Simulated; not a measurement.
# BPO4: a jump into a vacancy on the B sites, part 2 of 4

This session takes BPO4 and sets out to relax the cell and find the energy that an atom of B needs to jump into a neighbouring vacancy.

DFT PBE, scalar-relativistic, plane waves, PAW. The steps go on from the part before.

### 3 A loose first relaxation

input.yaml reads:

```yaml
crystal:
  lattice:
    - [-2.166, 2.166, 3.32]
    - [2.166, -2.166, 3.32]
    - [2.166, 2.166, -3.32]
  atoms:
    - { symbol: B, position: [0.75, 0.25, 0.5] }
    - { symbol: P, position: [0.0, 0.0, 0.0] }
    - { symbol: O, position: [0.391, 0.269, 0.398] }
    - { symbol: O, position: [0.731, 0.129, 0.122] }
    - { symbol: O, position: [0.871, 0.993, 0.602] }
    - { symbol: O, position: [0.007, 0.609, 0.878] }
basis:
  ecutwfc: 420
kpoints:
  mp_grid: { grid: [6, 6, 6] }
hamiltonian:
  xc: pbe
scf:
  occupations: { method: gaussian, width: 0.1 }
output:
  forces: true
  stress: true
  eigenvalues: true
relax:
  adjacent_minimum: "off"
  f_tol: 0.05
  max_steps: 80
  cell: { stress_tol: 0.5 }
```

The run is started by

```console
$ dft run input.yaml --threads 4 --pin off --max-ram 9216MiB --backend cpu --events-out ev --progress --plain --runs-dir out
```

The program printed:

```text
Warning: RAYON_NUM_THREADS=4 ignored (pool sized by the plan → 4); use --threads N
Engine: dft, x86_64-unknown-linux-gnu
Pseudopotentials: kind: paw
Pseudopotential: B, paw, valence charge 3, recommended cutoff 420 eV (normal), B.paw
Pseudopotential: P, paw, valence charge 5, recommended cutoff 420 eV (normal), P.paw
Pseudopotential: O, paw, valence charge 6, recommended cutoff 420 eV (normal), O.paw
Functional definition: PBE
  parameter kappa = 0.804
  parameter beta = 0.06672455060314922
  exchange = pbe_x(kappa = kappa, mu = beta*pi^2/3)
  correlation = pbe_c(beta = beta)
Crystal: 6 atoms, lattice volume = 62.304 Å³
Basis set: ecut = 420 eV, 1227 PW (Γ), exchange–correlation on 64×64×64 points (8 copies of the dense FFT grid, shifted against one another)
Bands: 22, of which v1, the nominal top of the filled ones, is band 16 counted from 1 (15 counted from 0)
Symmetry: 4 space group operations
Space group: I-4 (ITA 82), of the structure as read, at distance tolerance 4.0e-5 Å
k-points: 36 of 216 (time reversal used)
Non-local potential: B, projectors of the file, l = 0: 2, l = 1: 2, l = 2: 1
Non-local potential: P, projectors of the file, l = 0: 2, l = 1: 2, l = 2: 2
Non-local potential: O, projectors of the file, l = 0: 2, l = 1: 2, l = 2: 1
PAW form: soft (Blöchl's): semilocal exchange-correlation on the pseudo side does not see the compensation charge
PAW one-centre angular grid: B, 110 points (default); XC on 64 Gauss nodes
PAW one-centre angular grid: P, 110 points (default); XC on 64 Gauss nodes
PAW one-centre angular grid: O, 110 points (default); XC on 64 Gauss nodes
Initial density: superposition of atomic densities (neutral atoms: chi_scale 0, normalization atom), corrected by the library's trained network
Initial wavefunctions: pseudopotential atomic-orbital guess
Functional: x = pbe(κ = 0.804, μ = 0.2195149727645171), c = pbe(β = 0.06672455060314922)
SCF iter   1: F=—  HF=-3185.024609 eV  |F-HF|=—  |Δ(HF+E_count)|=         —  Δρ=1.73e-3  dr2=5.82e-4  ethr=1.77e-3  ⟨swp⟩=6.6  Hψ=4895  notcnv=0
preconditioner: auto → none  [insulator: Δε(μ)=7.491 eV  Ē_g=18.164 eV  σ=0.100 eV  W_gap=1.00  n_scr=14 (ndim 8)  ℏωp=26.6 eV  f_vac=0.129  D(μ)=0.00/eV (n_scr^D=0)  ε∞_Penn≈3.1]
SCF iter   2: F=—  HF=-3185.027701 eV  |F-HF|=—  |Δ(HF+E_count)|=   3.09e-3  Δρ=1.24e-3  dr2=6.33e-4  ethr=1.82e-6  ⟨swp⟩=3.0  Hψ=1936  notcnv=0
SCF iter   3: F=—  HF=-3185.027776 eV  |F-HF|=—  |Δ(HF+E_count)|=   7.46e-5  Δρ=7.37e-4  dr2=9.40e-5  ethr=1.82e-6  ⟨swp⟩=2.7  Hψ=1210  notcnv=0
SCF iter   4: F=—  HF=-3185.028076 eV  |F-HF|=—  |Δ(HF+E_count)|=   3.00e-4  Δρ=2.31e-4  dr2=3.78e-5  ethr=2.94e-7  ⟨swp⟩=2.1  Hψ=1323  notcnv=0
SCF iter   5: F=—  HF=-3185.028066 eV  |F-HF|=—  |Δ(HF+E_count)|=   9.41e-6  Δρ=1.35e-4  dr2=1.05e-5  ethr=1.18e-7  ⟨swp⟩=2.7  Hψ=1193  notcnv=0
SCF iter   6: F=—  HF=-3185.028063 eV  |F-HF|=—  |Δ(HF+E_count)|=   2.86e-6  Δρ=5.91e-5  dr2=2.22e-6  ethr=3.30e-8  ⟨swp⟩=2.6  Hψ=1208  notcnv=0
SCF iter   7: F=-3185.028063 eV  HF=-3185.028063 eV  |F-HF|=3.61e-8  |Δ(HF+E_count)|=   7.91e-7  Δρ=1.05e-5  dr2=5.08e-8  ethr=3.13e-10  ⟨swp⟩=9.9  Hψ=4705  notcnv=0
SCF 1 converged in 7 iterations: F = -3185.028063 eV  dr2 = 5.08e-8
relax step   1: F+E_penalty+E_count = -3185.02806254 eV  Δ(F+E_penalty+E_count) = +0.000e0 eV  max|allowed force component| = 9.455e-1 eV/Å  Δτ_max = 0.0000 Å  P = +8.201 GPa  Ω = 62.304 Å³  (7 SCF iters, dr2 threshold 1.00e-7 eV, accepted)
Crystal: 6 atoms, lattice volume = 64.143 Å³
Basis set: ecut = 420 eV, 1291 PW (Γ), exchange–correlation on 64×64×64 points (8 copies of the dense FFT grid, shifted against one another)
Initial density: handed on by an earlier stage of this run
Initial wavefunctions: those handed on with the density
iter 1 solved again at ethr=1.15e-4 eV; its pass at ethr=3.10e-3 eV (dr2=3.68e-2 eV) is discarded
SCF iter   1: F=—  HF=-3185.129745 eV  |F-HF|=—  |Δ(HF+E_count)|=         —  Δρ=7.25e-3  dr2=3.66e-2  ethr=1.15e-4  ⟨swp⟩=1.3  Hψ=4934  notcnv=0
preconditioner: auto → none  [insulator: Δε(μ)=7.309 eV  Ē_g=17.940 eV  σ=0.100 eV  W_gap=1.00  n_scr=14 (ndim 8)  ℏωp=26.2 eV  f_vac=0.145  D(μ)=0.00/eV (n_scr^D=0)  ε∞_Penn≈3.1]
SCF iter   2: F=—  HF=-3185.119117 eV  |F-HF|=—  |Δ(HF+E_count)|=   1.06e-2  Δρ=3.14e-3  dr2=4.13e-3  ethr=1.14e-4  ⟨swp⟩=2.6  Hψ=1456  notcnv=0
SCF iter   3: F=—  HF=-3185.118029 eV  |F-HF|=—  |Δ(HF+E_count)|=   1.09e-3  Δρ=1.26e-3  dr2=3.88e-4  ethr=1.29e-5  ⟨swp⟩=2.0  Hψ=1289  notcnv=0
SCF iter   4: F=—  HF=-3185.118047 eV  |F-HF|=—  |Δ(HF+E_count)|=   1.79e-5  Δρ=4.08e-4  dr2=3.58e-5  ethr=1.21e-6  ⟨swp⟩=2.8  Hψ=1471  notcnv=0
SCF iter   5: F=—  HF=-3185.118047 eV  |F-HF|=—  |Δ(HF+E_count)|=   1.04e-7  Δρ=8.58e-5  dr2=1.56e-6  ethr=1.12e-7  ⟨swp⟩=2.0  Hψ=1285  notcnv=0
SCF iter   6: F=-3185.118048 eV  HF=-3185.118048 eV  |F-HF|=2.94e-8  |Δ(HF+E_count)|=   9.87e-7  Δρ=1.14e-5  dr2=3.15e-8  ethr=1.87e-9  ⟨swp⟩=7.7  Hψ=3751  notcnv=0
SCF 2 converged in 6 iterations: F = -3185.118048 eV  dr2 = 3.15e-8
relax step   2: F+E_penalty+E_count = -3185.11804847 eV  Δ(F+E_penalty+E_count) = -8.999e-2 eV  max|allowed force component| = 4.137e-1 eV/Å  Δτ_max = 0.0146 Å  P = +2.938 GPa  Ω = 64.143 Å³  energy of the carried Pulay correction = -8.766e-3 eV  (6 SCF iters, dr2 threshold 6.00e-7 eV, accepted)
Crystal: 6 atoms, lattice volume = 65.320 Å³
Basis set: ecut = 420 eV, 1307 PW (Γ), exchange–correlation on 64×64×64 points (8 copies of the dense FFT grid, shifted against one another)
iter 1 solved again at ethr=4.04e-5 eV; its pass at ethr=3.10e-3 eV (dr2=1.29e-2 eV) is discarded
SCF iter   1: F=—  HF=-3185.135871 eV  |F-HF|=—  |Δ(HF+E_count)|=         —  Δρ=4.37e-3  dr2=1.30e-2  ethr=4.04e-5  ⟨swp⟩=1.9  Hψ=4923  notcnv=0
preconditioner: auto → none  [insulator: Δε(μ)=7.251 eV  Ē_g=17.852 eV  σ=0.100 eV  W_gap=1.00  n_scr=14 (ndim 8)  ℏωp=26.0 eV  f_vac=0.149  D(μ)=0.00/eV (n_scr^D=0)  ε∞_Penn≈3.1]
SCF iter   2: F=—  HF=-3185.132169 eV  |F-HF|=—  |Δ(HF+E_count)|=   3.70e-3  Δρ=1.93e-3  dr2=1.48e-3  ethr=4.04e-5  ⟨swp⟩=2.2  Hψ=1385  notcnv=0
SCF iter   3: F=—  HF=-3185.131792 eV  |F-HF|=—  |Δ(HF+E_count)|=   3.76e-4  Δρ=8.08e-4  dr2=1.53e-4  ethr=4.62e-6  ⟨swp⟩=2.0  Hψ=1255  notcnv=0
SCF iter   4: F=—  HF=-3185.131803 eV  |F-HF|=—  |Δ(HF+E_count)|=   1.12e-5  Δρ=2.60e-4  dr2=1.44e-5  ethr=4.78e-7  ⟨swp⟩=2.9  Hψ=1441  notcnv=0
SCF iter   5: F=—  HF=-3185.131804 eV  |F-HF|=—  |Δ(HF+E_count)|=   1.49e-7  Δρ=5.36e-5  dr2=6.01e-7  ethr=4.51e-8  ⟨swp⟩=2.0  Hψ=1300  notcnv=0
SCF iter   6: F=-3185.131804 eV  HF=-3185.131804 eV  |F-HF|=1.23e-8  |Δ(HF+E_count)|=   3.65e-7  Δρ=7.22e-6  dr2=1.23e-8  ethr=1.87e-9  ⟨swp⟩=7.5  Hψ=3563  notcnv=0
SCF 3 converged in 6 iterations: F = -3185.131804 eV  dr2 = 1.23e-8
relax step   3: F+E_penalty+E_count = -3185.13180398 eV  Δ(F+E_penalty+E_count) = -1.376e-2 eV  max|allowed force component| = 9.200e-2 eV/Å  Δτ_max = 0.0107 Å  P = +0.075 GPa  Ω = 65.320 Å³  energy of the carried Pulay correction = -1.425e-2 eV  (6 SCF iters, dr2 threshold 6.00e-7 eV, accepted)
Crystal: 6 atoms, lattice volume = 65.266 Å³
iter 1 solved again at ethr=5.73e-7 eV; its pass at ethr=3.10e-3 eV (dr2=1.83e-4 eV) is discarded
SCF iter   1: F=—  HF=-3185.133585 eV  |F-HF|=—  |Δ(HF+E_count)|=         —  Δρ=7.59e-4  dr2=2.17e-4  ethr=5.73e-7  ⟨swp⟩=3.4  Hψ=4921  notcnv=0
preconditioner: auto → none  [insulator: Δε(μ)=7.288 eV  Ē_g=17.884 eV  σ=0.100 eV  W_gap=1.00  n_scr=14 (ndim 8)  ℏωp=26.0 eV  f_vac=0.146  D(μ)=0.00/eV (n_scr^D=0)  ε∞_Penn≈3.1]
SCF iter   2: F=—  HF=-3185.133519 eV  |F-HF|=—  |Δ(HF+E_count)|=   6.61e-5  Δρ=3.20e-4  dr2=2.00e-5  ethr=5.73e-7  ⟨swp⟩=2.0  Hψ=1221  notcnv=0
SCF iter   3: F=—  HF=-3185.133518 eV  |F-HF|=—  |Δ(HF+E_count)|=   6.00e-7  Δρ=8.37e-5  dr2=1.17e-6  ethr=6.25e-8  ⟨swp⟩=2.9  Hψ=1390  notcnv=0
SCF iter   4: F=-3185.133518 eV  HF=-3185.133518 eV  |F-HF|=2.05e-7  |Δ(HF+E_count)|=   3.33e-7  Δρ=2.47e-5  dr2=3.11e-7  ethr=1.65e-9  ⟨swp⟩=10.1  Hψ=4167  notcnv=0
SCF 4 converged in 4 iterations: F = -3185.133518 eV  dr2 = 3.11e-7
relax step   4: F+E_penalty+E_count = -3185.13351823 eV  Δ(F+E_penalty+E_count) = -1.714e-3 eV  max|allowed force component| = 4.445e-2 eV/Å  Δτ_max = 0.0036 Å  P = +0.130 GPa  Ω = 65.266 Å³  energy of the carried Pulay correction = -1.400e-2 eV  (4 SCF iters, dr2 threshold 5.29e-7 eV, accepted)
Initial wavefunctions: pseudopotential atomic-orbital guess (no wavefunctions were taken with the density)
iter 1 solved again at ethr=1.53e-6 eV; its pass at ethr=3.10e-3 eV (dr2=4.89e-4 eV) is discarded
SCF iter   1: F=—  HF=-3185.151383 eV  |F-HF|=—  |Δ(HF+E_count)|=         —  Δρ=5.35e-4  dr2=2.65e-5  ethr=1.53e-6  ⟨swp⟩=3.4  Hψ=6969  notcnv=0
preconditioner: auto → none  [insulator: Δε(μ)=7.290 eV  Ē_g=17.884 eV  σ=0.100 eV  W_gap=1.00  n_scr=14 (ndim 8)  ℏωp=26.0 eV  f_vac=0.146  D(μ)=0.00/eV (n_scr^D=0)  ε∞_Penn≈3.1]
SCF iter   2: F=—  HF=-3185.151828 eV  |F-HF|=—  |Δ(HF+E_count)|=   4.45e-4  Δρ=2.45e-4  dr2=7.09e-6  ethr=8.27e-8  ⟨swp⟩=2.1  Hψ=1281  notcnv=0
SCF iter   3: F=—  HF=-3185.151948 eV  |F-HF|=—  |Δ(HF+E_count)|=   1.20e-4  Δρ=1.08e-4  dr2=1.04e-6  ethr=2.22e-8  ⟨swp⟩=2.3  Hψ=1382  notcnv=0
SCF iter   4: F=—  HF=-3185.151975 eV  |F-HF|=—  |Δ(HF+E_count)|=   2.78e-5  Δρ=8.28e-6  dr2=2.35e-8  ethr=3.24e-9  ⟨swp⟩=2.1  Hψ=1446  notcnv=0
SCF iter   5: F=-3185.151975 eV  HF=-3185.151975 eV  |F-HF|=3.53e-9  |Δ(HF+E_count)|=   6.42e-8  Δρ=2.89e-6  dr2=3.11e-9  ethr=1.87e-11  ⟨swp⟩=7.9  Hψ=3752  notcnv=0
SCF 5 converged in 5 iterations: F = -3185.151975 eV  dr2 = 3.11e-9
relax step   5: F+E_penalty+E_count = -3185.15197541 eV  Δ(F+E_penalty+E_count) = -1.846e-2 eV  max|allowed force component| = 4.518e-2 eV/Å  Δτ_max = 0.0000 Å  P = +0.635 GPa  Ω = 65.266 Å³  stress off target by 7.78e-1 GPa  SCF on the basis re-selected at this cell (its energy is not comparable with the rows above)  (5 SCF iters)
basis re-selected at this cell: Δ(F+E_penalty+E_count) = -1.846e-2 eV, ΔP = +0.504 GPa vs the last step (what re-selecting the basis moved, of the pressure what is left beyond the Pulay correction that the steps carried, after the strain that the cell walked since its last selection, with what the two solves' SCF thresholds leave and, on support functions, any second-order correction that the steps lacked; it is no measure of the basis error at this ecutwfc). This SCF's stress stands 7.78e-1 GPa from its target on what of the cell is left free (relax.cell.stress_tol is 5.00e-1 GPa) and its largest allowed force component is 4.52e-2 eV/Å (relax.f_tol is 5.00e-2 eV/Å): not within both, so this SCF does not close the relaxation
Crystal: 6 atoms, lattice volume = 66.003 Å³
iter 1 solved again at ethr=8.80e-6 eV; its pass at ethr=3.10e-3 eV (dr2=2.82e-3 eV) is discarded
SCF iter   1: F=—  HF=-3185.150937 eV  |F-HF|=—  |Δ(HF+E_count)|=         —  Δρ=3.07e-3  dr2=2.83e-3  ethr=8.80e-6  ⟨swp⟩=2.1  Hψ=5043  notcnv=0
preconditioner: auto → none  [insulator: Δε(μ)=7.259 eV  Ē_g=17.836 eV  σ=0.100 eV  W_gap=1.00  n_scr=14 (ndim 8)  ℏωp=25.9 eV  f_vac=0.155  D(μ)=0.00/eV (n_scr^D=0)  ε∞_Penn≈3.1]
SCF iter   2: F=—  HF=-3185.150329 eV  |F-HF|=—  |Δ(HF+E_count)|=   6.08e-4  Δρ=1.49e-3  dr2=4.16e-4  ethr=8.80e-6  ⟨swp⟩=2.7  Hψ=1288  notcnv=0
SCF iter   3: F=—  HF=-3185.150334 eV  |F-HF|=—  |Δ(HF+E_count)|=   4.98e-6  Δρ=4.90e-4  dr2=1.04e-4  ethr=1.30e-6  ⟨swp⟩=2.2  Hψ=1337  notcnv=0
SCF iter   4: F=—  HF=-3185.150312 eV  |F-HF|=—  |Δ(HF+E_count)|=   2.15e-5  Δρ=1.33e-4  dr2=2.67e-6  ethr=3.25e-7  ⟨swp⟩=2.0  Hψ=1266  notcnv=0
SCF iter   5: F=-3185.150313 eV  HF=-3185.150313 eV  |F-HF|=3.61e-8  |Δ(HF+E_count)|=   7.29e-7  Δρ=1.83e-5  dr2=5.46e-8  ethr=1.87e-9  ⟨swp⟩=8.6  Hψ=3920  notcnv=0
SCF 6 converged in 5 iterations: F = -3185.150313 eV  dr2 = 5.46e-8
relax step   6: F+E_penalty+E_count = -3185.15031325 eV  Δ(F+E_penalty+E_count) = +1.662e-3 eV  max|allowed force component| = 3.240e-2 eV/Å  Δτ_max = 0.0149 Å  P = +0.094 GPa  Ω = 66.003 Å³  energy of the carried Pulay correction = -3.568e-3 eV  (5 SCF iters, dr2 threshold 6.00e-7 eV, accepted)
iter 1 solved again at ethr=1.33e-6 eV; its pass at ethr=3.10e-3 eV (dr2=4.26e-4 eV) is discarded
SCF iter   1: F=—  HF=-3185.153770 eV  |F-HF|=—  |Δ(HF+E_count)|=         —  Δρ=1.60e-4  dr2=1.56e-6  ethr=1.33e-6  ⟨swp⟩=3.4  Hψ=6991  notcnv=0
eigensolver tolerance schedule: the retry pair's looser diagonalisation over-reported the residual by 271.70 of it (diagonalisation noise at 0.13 of the residual, at the tolerance the schedule requests for it); recorded, not acted on — ethr = c·dr2/N_el stays at c = 1.0e-1
preconditioner: auto → none  [insulator: Δε(μ)=7.259 eV  Ē_g=17.840 eV  σ=0.100 eV  W_gap=1.00  n_scr=14 (ndim 8)  ℏωp=25.9 eV  f_vac=0.154  D(μ)=0.00/eV (n_scr^D=0)  ε∞_Penn≈3.1]
SCF iter   2: F=—  HF=-3185.153962 eV  |F-HF|=—  |Δ(HF+E_count)|=   1.91e-4  Δρ=7.69e-5  dr2=4.17e-7  ethr=4.88e-9  ⟨swp⟩=2.3  Hψ=1386  notcnv=0
SCF iter   3: F=—  HF=-3185.154018 eV  |F-HF|=—  |Δ(HF+E_count)|=   5.59e-5  Δρ=2.75e-5  dr2=9.59e-8  ethr=1.30e-9  ⟨swp⟩=2.0  Hψ=1259  notcnv=0
SCF iter   4: F=-3185.154024 eV  HF=-3185.154024 eV  |F-HF|=2.65e-8  |Δ(HF+E_count)|=   5.97e-6  Δρ=2.35e-6  dr2=1.26e-9  ethr=1.87e-11  ⟨swp⟩=6.4  Hψ=4176  notcnv=0
SCF 7 converged in 4 iterations: F = -3185.154024 eV  dr2 = 1.26e-9
relax step   7: F+E_penalty+E_count = -3185.15402358 eV  Δ(F+E_penalty+E_count) = -3.710e-3 eV  max|allowed force component| = 3.278e-2 eV/Å  Δτ_max = 0.0000 Å  P = +0.135 GPa  Ω = 66.003 Å³  stress off target by 1.41e-1 GPa  SCF on the basis re-selected at this cell (its energy is not comparable with the rows above)  (4 SCF iters)
basis re-selected at this cell: Δ(F+E_penalty+E_count) = -3.710e-3 eV, ΔP = +0.041 GPa vs the last step (what re-selecting the basis moved, of the pressure what is left beyond the Pulay correction that the steps carried, after the strain that the cell walked since its last selection, with what the two solves' SCF thresholds leave and, on support functions, any second-order correction that the steps lacked; it is no measure of the basis error at this ecutwfc). This SCF's stress stands 1.41e-1 GPa from its target on what of the cell is left free (relax.cell.stress_tol is 5.00e-1 GPa) and its largest allowed force component is 3.28e-2 eV/Å (relax.f_tol is 5.00e-2 eV/Å): within both
SCF converged after 4 iterations
Free energy (F): -3185.154024 eV
Harris-Foulkes:  -3185.154024 eV  (|F-HF|=2.65e-8)
Internal energy: -3185.154024 eV  (E = F + TS)
E sigma→0 (E₀):  -3185.154024 eV
Fermi energy:    6.041539 eV
--- Per-component energies (eV) ---
  E_band       = -155.192014
  E_kinetic    = 837.753309
  E_local      = -2050.321367  (includes V_loc(G=0)·N_el)
  E_nonlocal   = 233.552387
  E_hartree    = 728.953905
  E_xc         = -389.939314
  E_vxc        = -477.143913  (∫ρ·V_xc dr)
  E_paw        = -1283.368744  (= ΣΔE_a)
  E_vpaw       = -156.950512  (= ΣTr[D̂ρ^β])
  E_aug_tail   = 0.010229  (compensation charges beyond the density's cutoff)
  E_ewald      = -1261.794429
  E_smearing   = -0.000000  (= −TS)
  E_closure    = 0.000000  (closes the sum)
  Σ components = -3185.154024   (vs F -3185.154024, Δ=0.00e0)
--- Forces (eV/Å), atoms counted from 1 ---
  atom   1  B     -0.00000000     0.00000000     0.00000000
  atom   2  P      0.00000000    -0.00000000     0.00000000
  atom   3  O      0.01512880    -0.03277857    -0.03120523
  atom   4  O     -0.03277857    -0.01512880     0.03120523
  atom   5  O     -0.01512880     0.03277857    -0.03120523
  atom   6  O      0.03277857     0.01512880     0.03120523
  max |Σ_I F_I| component: 1.46e-16 eV/Å
--- Stress (GPa, compression-positive) ---
        0.131976       0.000011       0.000000
       -0.000011       0.131976       0.000000
        0.000000       0.000000       0.141411
  P = ⅓ Tr σ = 0.1351 GPa (1.351 kbar)
--- Band table (eV; the first three rows and the last of 36) ---
  k-point 0: bands = ["-18.5228", "-15.3160", "-15.3160", "-15.1084", "-8.4064", "-4.5210", "-4.5210", "-3.8933", "-0.7435", "0.2532", "0.9492", "1.1990", "1.1990", "1.3293", "2.2698", "2.2698", "9.6707", "10.9276", "12.8474", "12.8474", "13.9672", "16.3243"]
  k-point 1: bands = ["-18.3701", "-15.5950", "-15.3374", "-15.1509", "-8.0607", "-4.7805", "-4.3006", "-3.6754", "-0.8893", "0.3881", "0.6217", "0.9730", "1.1261", "1.3881", "2.2525", "2.3151", "10.3206", "11.2125", "12.4583", "12.8985", "14.0678", "15.7999"]
  k-point 2: bands = ["-17.9556", "-16.2302", "-15.3720", "-15.2487", "-7.2178", "-5.3450", "-3.7858", "-3.3732", "-1.1005", "-0.1285", "0.3317", "0.4974", "1.1678", "1.8214", "2.1857", "2.3723", "11.3938", "11.7387", "12.0941", "13.2137", "14.1864", "15.3197"]
  k-point 35: bands = ["-17.5931", "-16.6506", "-15.4106", "-15.4106", "-5.9417", "-5.5205", "-3.6073", "-3.6073", "-0.5039", "-0.1433", "0.1219", "0.1219", "0.3825", "0.5676", "2.4114", "2.4114", "12.0812", "12.0812", "12.1761", "12.2825", "14.9674", "16.0857"]
--- Relaxed structure (5 steps of the walk, 5 accepted, 2 SCFs on fresh bases) ---
  F+E_penalty+E_count = -3185.15402358 eV   max|allowed force component| = 3.278e-2 eV/Å   (the final SCF, on the basis selected at the relaxed cell)
  cell:  # Å, volume = 66.0030 Å³
    - [-2.218588089844638, 2.218588089844638, 3.3523555532605585]
    - [2.218588089844638, -2.218588089844638, 3.3523555532605585]
    - [2.218588089844638, 2.218588089844638, -3.3523555532605585]
  atoms:
    - { symbol: B, position: [0.7499999999999999, 0.25000000000000006, 0.49999999999999994] }
    - { symbol: P, position: [6.674066928196418e-20, -5.839808562171841e-20, 8.342583660245776e-21] }
    - { symbol: O, position: [0.385983707702121, 0.25920089823339626, 0.39107490593060124] }
    - { symbol: O, position: [0.7407991017666038, 0.13187400769720498, 0.1267828094687246] }
    - { symbol: O, position: [0.8681259923027952, 0.9949088017715197, 0.6089250940693989] }
    - { symbol: O, position: [0.005091198228480198, 0.6140162922978791, 0.8732171905312754] }
```

Wall time 24 s (4 threads of AMD EPYC, shared host); peak memory 0.48 GiB.

The steps of the relaxation:

| step | E - E(step 1) (eV/cell) | largest force component (eV/Å) | pressure (GPa) | volume (Å³) |
| --- | --- | --- | --- | --- |
| 1 | 0.0000 | 0.9455 | 8.20 | 62.30 |
| 2 | -0.0900 | 0.4137 | 2.94 | 64.14 |
| 3 | -0.1037 | 0.0920 | 0.08 | 65.32 |
| 4 | -0.1055 | 0.0444 | 0.13 | 65.27 |
| 5 | -0.1239 | 0.0452 | 0.63 | 65.27 |
| 6 | -0.1222 | 0.0324 | 0.09 | 66.00 |
| 7 | -0.1260 | 0.0328 | 0.14 | 66.00 |

Step 1 is the start. Steps 5, 7 each repeat the geometry before them on a plane-wave basis chosen anew, so the energy can jump there without any move. The walk judges its steps with a correction for the finite basis (Pulay term) that this column leaves out, so accepted steps can climb here and lower ones be refused.

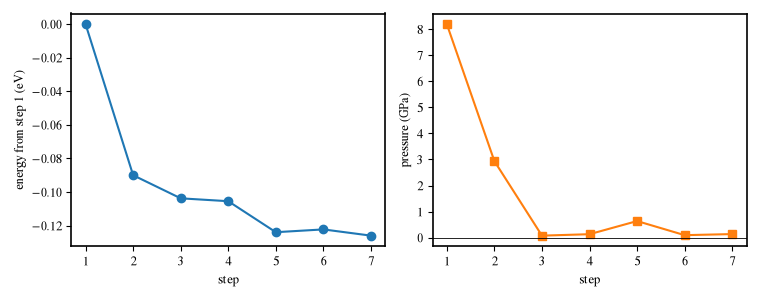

Energy and pressure along the relaxation.

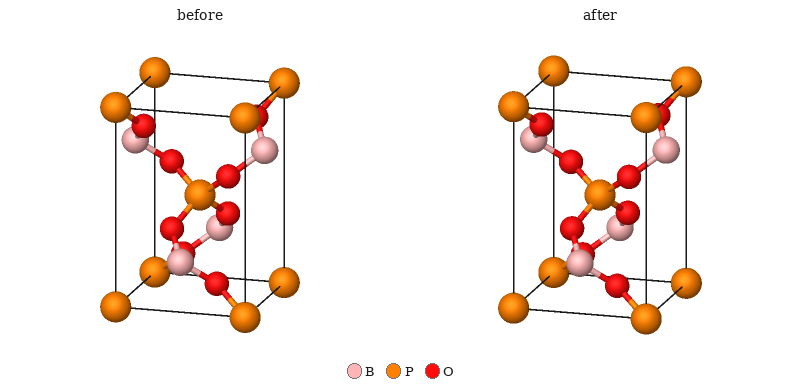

Before and after, at one scale.

Lengths and angles in the start's conventional setting:

|  | before | after | change |
| --- | --- | --- | --- |
| a (Å) | 4.332 | 4.437 | +2.4 % |
| b (Å) | 4.332 | 4.437 | +2.4 % |
| c (Å) | 6.640 | 6.705 | +1.0 % |
| volume (Å³/atom) | 10.38 | 11.00 | +5.9 % |
| shortest distance (Å) | 1.436 | 1.472 | +2.5 % |
| space group (0.01 Å) | I-4 | I-4 | same |

The run keeps the 4 symmetry operations of the start, so it could not have lowered the symmetry.

(Part 2 of 4 ends here.)
